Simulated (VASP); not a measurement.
# ZrO2 (Cubic zirconia): accuracy against cost in the SCF solver and PAW data sets, part 3 of 3

Aim: find what the SCF solver and PAW data sets change for ZrO2 (Cubic zirconia), and what they cost. The atoms are off their equilibrium sites, so that forces can be compared too. The series runs use r2SCAN. The atoms of the start are displaced at random from the sites of a Fm-3m cell.

VASP 6.6.1, plane waves and PAW; the level of theory is named at each step.

So far. Step 12 (PAW data sets: recommended 54: Zr sv O): With 24 valence electrons the pressure is 3.94 GPa, +0.00 GPa from the first of the series, after 14 cycles in 1.7 min. Step 13 (PAW data sets: GW 64: Zr sv GW O GW): With 24 valence electrons the pressure is 2.31 GPa, -1.63 GPa from the first of the series, after 15 cycles in 2.1 min.

The database entry behind the starting cell differs from later determinations by our own check (about 0.5 % short), so it need not match the best structure at ambient conditions.

## (14) PAW data sets: hard 64: Zr sv O h

This step: r2SCAN; plane waves and PAW (Zr_sv, O_h) (VASP 6.6.1).

Input file INCAR:

```
SYSTEM = ZrO2
PREC = Accurate
ENCUT = 1000
EDIFF = 1E-06
NELM = 100
ISMEAR = -1
SIGMA = 0.05
LREAL = .FALSE.
ALGO = Normal
METAGGA = R2SCAN
LASPH = .TRUE.
NBANDS = 18
LORBIT = 11
LWAVE = .FALSE.
LCHARG = .FALSE.
KPAR = 4
ISIF = 2
```

Input file POSCAR:

```
ZrO2
1.0
    0.0000000000      2.5350000000      2.5350000000
    2.5350000000      0.0000000000      2.5350000000
    2.5350000000      2.5350000000      0.0000000000
Zr O
1 2
Direct
   -0.0044950000      0.0068950000      0.0107050000
    0.2541490000      0.2634790000      0.2319500000
    0.7487740000      0.7515300000      0.7559040000
```

Input file KPOINTS:

```
Automatic mesh
0
Gamma
9 9 9
0 0 0
```

The projector-augmented-wave data sets are Zr_sv and O_h (PBE family, release 64).

On the command line:

```
$ mpirun -np 4 vasp_std
```

Log:

```text
[... set-up lines as in an earlier step ...]
 entering main loop
       N       E                     dE             d eps       ncg     rms          rms(c)
DAV:   1     0.281589605929E+03    0.28159E+03   -0.21200E+04 13140   0.235E+03
DAV:   2    -0.345717130191E+02   -0.31616E+03   -0.30590E+03 16530   0.472E+02
DAV:   3    -0.613892756569E+02   -0.26818E+02   -0.26537E+02 17282   0.130E+02
DAV:   4    -0.624708352309E+02   -0.10816E+01   -0.10796E+01 21064   0.214E+01
[...]
DAV:  12    -0.458395365078E+02   -0.51296E-05   -0.18702E-04 16932   0.130E-01    0.830E-02
DAV:  13    -0.458395322551E+02    0.42527E-05   -0.26325E-05 13434   0.600E-02    0.285E-03
DAV:  14    -0.458395328495E+02   -0.59441E-06   -0.92532E-07 11222   0.849E-03
   1 F= -.45839533E+02 E0= -.45839533E+02  d E =-.477954E-10
```

Run time: 4.5 min. Hardware: 4 MPI ranks of Intel Xeon 6975P-C (Granite Rapids), shared host; peak memory 2.6 GiB.

From OUTCAR (step 14):

```text
  Total        0.7969608      0.8242180      0.8196494     -0.2945516      0.2159380      0.3338806
  in kB       39.1907592     40.5311395     40.3064737    -14.4846535     10.6188078     16.4186672
  external PRESSURE =      40.0094575 kB  Pullay stress =       0.0000000 kB

 POSITION                                       TOTAL-FORCE (eV/Angst)
 -----------------------------------------------------------------------------------
      0.04462      2.55074      2.54108        -0.202091     -0.114675      0.041134
      1.25591      1.23226      1.31219         0.377865      0.506026     -0.426355
      3.82135      3.81436      3.80327        -0.175774     -0.391350      0.385221
 -----------------------------------------------------------------------------------
    total drift:                                0.000070      0.000147      0.000021

  FREE ENERGIE OF THE ION-ELECTRON SYSTEM (eV)
  ---------------------------------------------------
  free  energy   TOTEN  =       -45.8395328495 eV

  energy  without entropy=      -45.8395328495  energy(sigma->0) =      -45.83953285

[... 1 part as in an earlier step ...]

[... 2 further parts left out ...]
[key lines of the parts left out:]
E-fermi :   8.4951
```

With 24 valence electrons the pressure is 4.00 GPa, +0.06 GPa from the first of the series, after 14 cycles in 4.5 min.

## (15) PAW data sets: soft 64: Zr sv O s

This step: r2SCAN; plane waves and PAW (Zr_sv, O_s) (VASP 6.6.1).

Changes to INCAR since step 14:

```diff
@@ -2,3 +2,3 @@
 PREC = Accurate
-ENCUT = 1000
+ENCUT = 400
 EDIFF = 1E-06
```

POSCAR is that of step 14.

KPOINTS is that of step 14.

PAW data sets: Zr_sv and O_s (PBE family, release 64).

On the command line:

```
$ mpirun -np 4 vasp_std
```

Log:

```text
[... set-up lines as in an earlier step ...]
 entering main loop
       N       E                     dE             d eps       ncg     rms          rms(c)
DAV:   1     0.162798989690E+03    0.16280E+03   -0.12256E+04 13164   0.117E+03
DAV:   2    -0.520925781474E+02   -0.21489E+03   -0.21006E+03 14390   0.394E+02
DAV:   3    -0.598588438272E+02   -0.77663E+01   -0.77320E+01 19340   0.717E+01
DAV:   4    -0.600795537113E+02   -0.22071E+00   -0.22044E+00 17588   0.913E+00
[...]
DAV:  12    -0.458148027900E+02    0.40993E-04   -0.15892E-04 13980   0.116E-01    0.555E-02
DAV:  13    -0.458148032767E+02   -0.48673E-06   -0.30749E-05 14324   0.565E-02    0.355E-02
DAV:  14    -0.458148036399E+02   -0.36323E-06   -0.39608E-06 13676   0.174E-02
   1 F= -.45814804E+02 E0= -.45814804E+02  d E =-.543335E-10
```

The job ended after 44 s (4 MPI ranks; peak memory 0.96 GiB; 2.6 min of CPU time).

OUTCAR, selected parts (step 15):

```text
  Total        0.6731382      0.7012035      0.6968853     -0.2950138      0.2164891      0.3352185
  in kB       33.1017475     34.4818676     34.2695176    -14.5073809     10.6459099     16.4844574
  external PRESSURE =      33.9510442 kB  Pullay stress =       0.0000000 kB

 POSITION                                       TOTAL-FORCE (eV/Angst)
 -----------------------------------------------------------------------------------
      0.04462      2.55074      2.54108        -0.211258     -0.119139      0.042690
      1.25591      1.23226      1.31219         0.381525      0.508009     -0.424996
      3.82135      3.81436      3.80327        -0.170267     -0.388870      0.382306
 -----------------------------------------------------------------------------------
    total drift:                               -0.002170      0.001349     -0.003684

  FREE ENERGIE OF THE ION-ELECTRON SYSTEM (eV)
  ---------------------------------------------------
  free  energy   TOTEN  =       -45.8148036399 eV

  energy  without entropy=      -45.8148036399  energy(sigma->0) =      -45.81480364

[... 1 part as in an earlier step ...]

[... 2 further parts left out ...]
[key lines of the parts left out:]
E-fermi :   8.3682
```

With 24 valence electrons the pressure is 3.40 GPa, -0.55 GPa from the first of the series, after 14 cycles in 44 s.

## (16) The PAW data sets series as a table

This step: convergence of r2SCAN results with the datasets; plane waves and PAW (VASP 6.6.1).

Derived from the runs above.

Differences are taken from the run with minimal 64: Zr_sv O. Results of the series, by row:

| setting | status | pressure (GPa) | largest force difference (meV/Å) | gap (eV) | SCF cycles | wall time (s) |
| --- | --- | --- | --- | --- | --- | --- |
| minimal 64: Zr_sv O, 520 eV | converged | 3.944 | 0 | 3.956 | 14 | 98 |
| recommended 54: Zr_sv O, 520 eV | converged | 3.944 | 0 | 3.956 | 14 | 104 |
| gw 64: Zr_sv_GW O_GW, 540 eV | converged | 2.312 | 5.571 | 3.969 | 15 | 125 |
| hard 64: Zr_sv O_h, 1000 eV | converged | 4.001 | 1.137 | 3.965 | 14 | 273 |
| soft 64: Zr_sv O_s, 400 eV | converged | 3.395 | 8.03 | 3.952 | 14 | 44 |

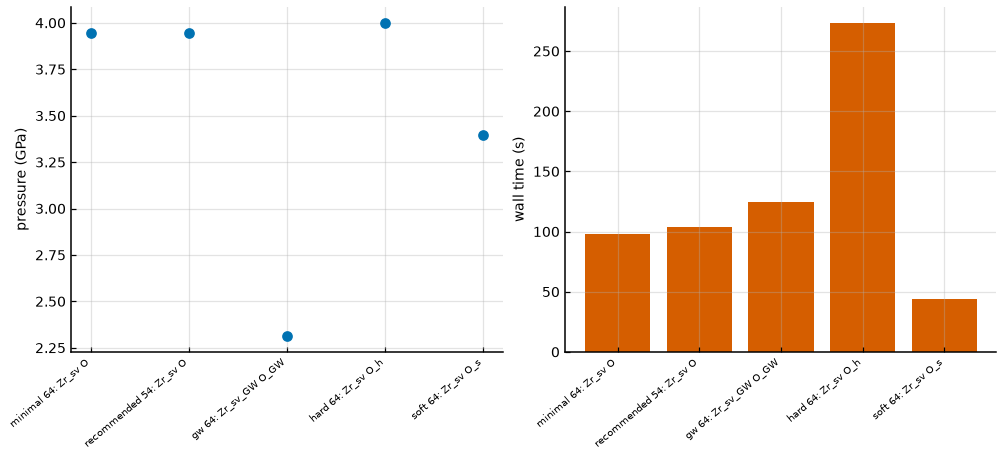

The pressure and the wall time by setting.

## (17) Outcome

| Item | Value |
| --- | --- |
| fewest SCF cycles | ALGO = Normal (14) |
| most SCF cycles among converged runs | ALGO = Damped (50) |
| spread of the pressure over the SCF solver | 0.195 GPa |
| spread of the energy over the SCF solver | 14.9 meV/atom |
| spread of the pressure over the PAW data sets | 1.69 GPa |

What this shows: Among the SCF solver, ALGO = VeryFast moves the energy most against ALGO = Normal (+14.9 meV an atom, 6.2 meV/Å in forces), and ALGO = VeryFast the pressure (+0.13 GPa). No setting beats the 93 s of ALGO = Normal by a fifth or more; the slowest converged run is ALGO = VeryFast, at 5 min. On a shared host such times are rough. A difference of this size means that a solver ended in another electronic state, or stopped short of the minimum. The choice of data set moves the pressure between 2.31 GPa (gw 64: Zr_sv_GW O_GW) and 4.00 GPa (hard 64: Zr_sv O_h); the cutoffs differ too (1000, 400, 520 and 540 eV). The gap moves by up to 0.02 eV. Data sets differ in their zero of energy, so energies are not compared.

[Lines on the potential files, build, host, timing and source positions are cut from VASP's logs without a mark.]

[Logs are printed without paths, hosts, clocks, repeated set-up lines and the standing remarks that a program may print on its own settings, such as how far it seeks lower states.]

[Hosts, paths, dates, database ids (printed as entryN), source tags and the programs' standing remarks are cut or masked in the printed files.]

[A measured line is paired with the nearest computed mode of its activity, which favours agreement.]

[In band tables of VASP the shares of atoms and orbitals are scaled to a sum of 1 inside the atoms' spheres.]
